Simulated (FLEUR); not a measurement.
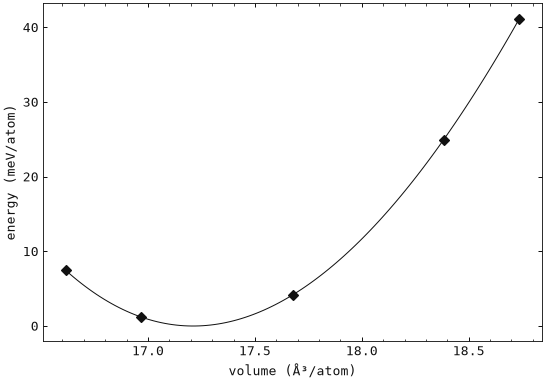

The picture above shows the energy against volume for Ti, space group Im-3m (No. 229).

Cell as given: a = 2.842 Å, b = 2.842 Å, c = 2.842 Å, α = 109.47°, β = 109.47°, γ = 109.47°; 1 atom.

Computed with FLEUR MaX-R8.1 (later development tree): all-electron LAPW DFT, no spin polarisation; energies at scaled volumes of the given cell, shape and fractions fixed, counted from the fit's minimum, third-order Birch-Murnaghan fit. Level: r2SCAN.

- k mesh: 11×11×11
- occupations: Fermi–Dirac
- smearing width: 0.05 eV
- potentials: all electron
- program settings: basis FLAPW, kmax 4.1 1/bohr

What equilibrium volume and bulk modulus follow from the curve?

A third-order Birch–Murnaghan fit gives V0 = 17.21 Å³/atom, B0 = 110 GPa and B′ = 3.3.
